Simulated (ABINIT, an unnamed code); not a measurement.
# Quasiparticle gap of PbI2 (P-3m1) in ABINIT, part 3 of 3

Wanted: ground state, empty states, screening and self-energy for PbI2 (P-3m1).

ABINIT 10.8.3; PBE and many-body steps on it, plane waves. Known limits of the many-body steps: not at the basis limit; no spin-orbit coupling; coarse k mesh.

So far. Step 4 (Empty states on the mesh, 3×3×2 mesh, 728 bands): On this mesh the gap is 2.234 eV. Step 5 (Screening, 3×3×2 mesh, 662 bands, screening to 272.1 eV): Local fields lower ε∞ by 19 %. On a Γ-centred mesh this coarse the value itself is usually too large, while a short band sum pulls it down.

**6. Self-energy, 3×3×2 mesh, 662 bands, screening to 272.1 eV**

The self-energy is evaluated for the states that the input lists, and the levels follow from it, in one-shot runs by the linearised quasiparticle equation.

This step: G0W0 on PBE, plane waves, norm-conserving pseudopotentials.

The input, run.abi:

```
acell 3*1.0 Angstrom
rprim 
  4.554999999978 0.000000000005 0.000000000000
  -2.277499999993 3.944745714217 0.000000000000
  0.000000000000 0.000000000000 6.977000000000
ntypat 2
znucl 82 53
natom 3
typat 1 2 2
xred 
  0.000000000000 0.000000000000 0.000000000000
  0.333333333333 0.666666666667 0.265000000000
  0.666666666667 0.333333333333 0.735000000000
pp_dirpath "pseudos"
pseudos "Pb.upf, I.upf"
ecut 34
ngkpt 3 3 2
nshiftk 1
shiftk 0 0 0
kptopt 1
chksymbreak 0
istwfk *1
occopt 1
irdwfk 1
optdriver 4
nband 662
gwcalctyp 0
ecutsigx 34
symsigma 1
nkptgw 2
kptgw 
  0.0000000000 0.0000000000 0.5000000000
  0.0000000000 0.0000000000 0.0000000000
bdgw 
  34 39
  34 39
ecuteps 10
irdscr 1
ppmodel 1
indata_prefix "in"
outdata_prefix "out"
tmpdata_prefix "tmp"
```

Run with:

```
OMP_NUM_THREADS=1 mpirun -n 16 abinit run.abi > log
```

Numbers of over 12 decimals in the logs are rounded to 6 here.

The log of the run:

```text
.Version 10.8.3 of ABINIT. v10.8.2 released Aug 2026.

 Symmetries : space group P-3 m 1 (#164); Bravais hP (primitive hexag.)
[... echo of the input left out ...]
== DATASET  1 ==================================================================
-   mpi_nproc: 16, omp_nthreads: 1 (-1 if OMP is not activated)

--- !DatasetInfo
iteration_state: {dtset: 1, }
dimensions: {natom: 3, nkpt: 6, mband: 662, nsppol: 1, nspinor: 1, nspden: 1, mpw: 8051, }
cutoff_energies: {ecut:  34.0, pawecutdg:  -1.0, }
electrons: {nelect:   7.20000000E+01, charge:   0.00000000E+00, occopt:   1.00000000E+00, tsmear:   1.00000000E-02, }

 SIGMA: Calculation of the GW corrections

 Based on a program developped by R.W. Godby, V. Olevano, G. Onida, and L. Reining.
 Incorporated in ABINIT by V. Olevano, G.-M. Rignanese, and M. Torrent.
.Using double precision arithmetic ; gwpc =  8

[... cell and pseudopotentials left out ...]
--------------------------------------------------------------------------------

 ==== K-mesh for the wavefunctions ====
 Number of points in the irreducible wedge :     6
[... list of points left out ...]
 Together with 12 symmetry operations and time-reversal symmetry
 yields    18 points in the full Brillouin Zone.

 ==== Q-mesh for screening function ====
 Number of points in the irreducible wedge :     6
[... list of points left out ...]
 Together with 12 symmetry operations and time-reversal symmetry
 yields    18 points in the full Brillouin Zone.

 vcoul_init : cutoff-mode = AUXILIARY_FUNCTION
 q-points for optical limit:   1
     1)      0.000010    0.000020    0.000030
 setmesh: FFT mesh size selected  =    40x   40x   72
          total number of points  =       115200

 Number of electrons calculated from density =   72.0000; Expected =   72.0000
 average of density, n =  0.085106
 r_s =    1.4103
 omega_plasma =   28.1407 [eV]

 === KS Band Gaps ===
  >>>> For spin  1
   Minimum direct gap =   2.2338 [eV], located at k-point      :   0.0000  0.0000  0.5000
   Fundamental gap    =   2.2338 [eV], Top of valence bands at :   0.0000  0.0000  0.5000
                                       Bottom of conduction at :   0.0000  0.0000  0.5000
 SIGMA fundamental parameters:
 PLASMON POLE MODEL  1
 number of plane-waves for SigmaX                 8051
 number of plane-waves for SigmaC and W           1267
 number of plane-waves for wavefunctions          8051
 number of bands                                   662
 number of independent spin polarizations            1
 number of spinorial components                      1
 number of k-points in IBZ                           6
 number of q-points in IBZ                           6
 number of symmetry operations                      12
 number of k-points in BZ                           18
 number of q-points in BZ                           18
 number of frequencies for dSigma/dE                 9
 frequency step for dSigma/dE [eV]                0.25
 number of omega for Sigma on real axis              0
 max omega for Sigma on real axis  [eV]           0.00
 zcut for avoiding poles [eV]                     0.10

 EPSILON^-1 parameters (SCR file):
 dimension of the eps^-1 matrix on file           1267
 dimension of the eps^-1 matrix used              1267
 number of plane-waves for wavefunctions          8051
 number of bands                                   662
 number of q-points in IBZ                           6
 number of frequencies                               2
 number of real frequencies                          1
 number of imag frequencies                          1

 matrix elements of self-energy operator (all in [eV])

 Perturbative Calculation

--- !SelfEnergy_ee
iteration_state: {dtset: 1, }
kpoint     : [   0.000,    0.000,    0.500, ]
spin       : 1
KS_gap     :    2.234
QP_gap     :    3.175
Delta_QP_KS:    0.941
data: !SigmaeeData |
     Band     E0 <VxcDFT>   SigX SigC(E0)      Z dSigC/dE  Sig(E)    E-E0       E
       34   3.214 -13.619 -16.284   1.430   0.796  -0.257 -14.602  -0.983   2.231
       35   3.214 -13.619 -16.284   1.430   0.796  -0.257 -14.602  -0.983   2.231
       36   3.966 -13.941 -15.803   0.835   0.802  -0.247 -14.764  -0.823   3.142
       37   6.200  -9.978  -6.277  -3.558   0.823  -0.215  -9.860   0.118   6.318
       38   7.163 -10.948  -7.106  -3.576   0.817  -0.224 -10.731   0.217   7.380
       39   7.163 -10.948  -7.106  -3.576   0.817  -0.224 -10.731   0.217   7.380

--- !SelfEnergy_ee
iteration_state: {dtset: 1, }
kpoint     : [   0.000,    0.000,    0.000, ]
spin       : 1
KS_gap     :    3.192
QP_gap     :    4.254
Delta_QP_KS:    1.062
data: !SigmaeeData |
     Band     E0 <VxcDFT>   SigX SigC(E0)      Z dSigC/dE  Sig(E)    E-E0       E
       34   3.037 -13.446 -16.192   1.486   0.794  -0.259 -14.447  -1.001   2.036
       35   3.037 -13.446 -16.192   1.486   0.794  -0.259 -14.447  -1.001   2.036
       36   3.253 -13.539 -16.051   1.347   0.795  -0.258 -14.465  -0.926   2.327
       37   6.445 -10.167  -6.467  -3.534   0.821  -0.218 -10.031   0.136   6.581
       38   7.346 -11.220  -7.300  -3.633   0.815  -0.227 -10.986   0.234   7.580
       39   7.346 -11.220  -7.300  -3.633   0.815  -0.227 -10.986   0.234   7.580

== END DATASET(S) ==============================================================
================================================================================

 -outvars: echo values of variables after computation  --------
           etotal      0.0000000000E+00
            nband         662
             nkpt           6
          spgroup         164
 [... the other variables as echoed above ...]

 Calculation completed.
```

This step gave:

* G0W0 gap on the points computed: 3.176 eV
* starting gap on the mesh: 2.234 eV
* k of the valence top: 0, 0, 0.5
* k of the conduction bottom: 0, 0, 0.5
* Z at the valence top: 0.802
* Z at the conduction bottom: 0.823
* least direct G0W0 gap on the computed points: 3.176 eV

The gap on the mesh goes from 2.23 eV to 3.18 eV, a correction of +0.94 eV.

Limits: finite bands, cutoff and mesh; no spin-orbit coupling; coarse k mesh. v1 is the top filled band, c1 the lowest empty one. The levels before and after the correction (eV, zero at the valence-band top of each column):

```
           conduction bottom  valence top
Kohn-Sham               2.23         0.00
     G0W0               3.18         0.00
```

```
                     level  energy (eV)
Kohn-Sham  (0 0 0.5) v3-v2       -0.752
Kohn-Sham     (0 0 0.5) v1        0.000
Kohn-Sham     (0 0 0.5) c1        2.234
Kohn-Sham  (0 0 0.5) c2-c3        3.197
     G0W0  (0 0 0.5) v3-v2       -0.911
     G0W0     (0 0 0.5) v1        0.000
     G0W0     (0 0 0.5) c1        3.176
     G0W0  (0 0 0.5) c2-c3        4.238
```

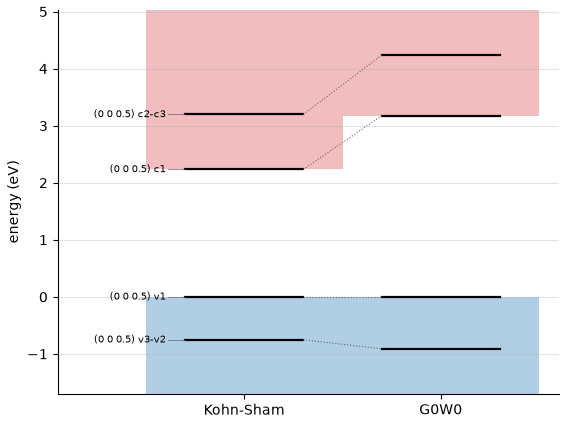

Levels before and after the correction. Shaded: valence and conduction bands.

**8. Outcome**

| Item | Value |
| --- | --- |
| PBE gap | 2.23 eV, direct |
| G0W0 gap on the mesh | 3.18 eV |
| GW settings | 3×3×2 mesh, 662 bands, screening to 272.1 eV, Godby-Needs plasmon pole |
| known limits | not at the basis limit; no spin-orbit coupling; coarse k mesh |

G0W0 moves the gap on the mesh from 2.23 eV to 3.18 eV (+0.94 eV), with Z of 0.80 and 0.82 at the edges. Local fields lower the RPA ε∞ on this mesh from 7.56 to 6.09; a Γ-centred mesh this coarse tends to raise both, most where the direct gap is narrow, while a short band sum lowers them. Only 2 of the mesh's irreducible points were corrected, so a valley elsewhere could overtake. Bands and cutoff are finite, so the gap is not at the basis limit. The miss can reach some tenths of an eV and take either sign; the mesh is an error of its own. In the G0W0 run levels were corrected at 2 k points alone, so a gap called «on the mesh» is the least over those, and an edge elsewhere would be missed. The 3×3×2 mesh is coarse for this cell, which bears on the long-range parts of exchange and screening. Where an edge is built on 6p states of lead, bismuth or thallium, scalar-relativistic gaps usually stand too wide, by a few tenths to over one eV. The many-body steps are scalar-relativistic: spin-orbit coupling is not in them.

[Paths, hosts, dates, memory and timing lines, banners, echoed tables and standing remarks are left out of the program output.]

[Logs are printed without paths, hosts, clocks, repeated set-up lines and the standing remarks that a program may print on its own settings, such as how far it seeks lower states.]

[Runs of the session that timed out or met a known fault of the program may be left out.]

[Hosts, paths, dates, database ids (printed as entryN), source tags and the programs' standing remarks are cut or masked in the printed files.]

[G0W0 gaps are taken among the corrected bands and points alone; a level outside them can change the order at an edge.]

[Where the unnamed code stands beside ABINIT at settings called matched, ABINIT's density can come from a denser mesh and the files from another edition; pairs whose starting gaps differed by over 0.03 eV were left out, so agreement reads better than it is.]
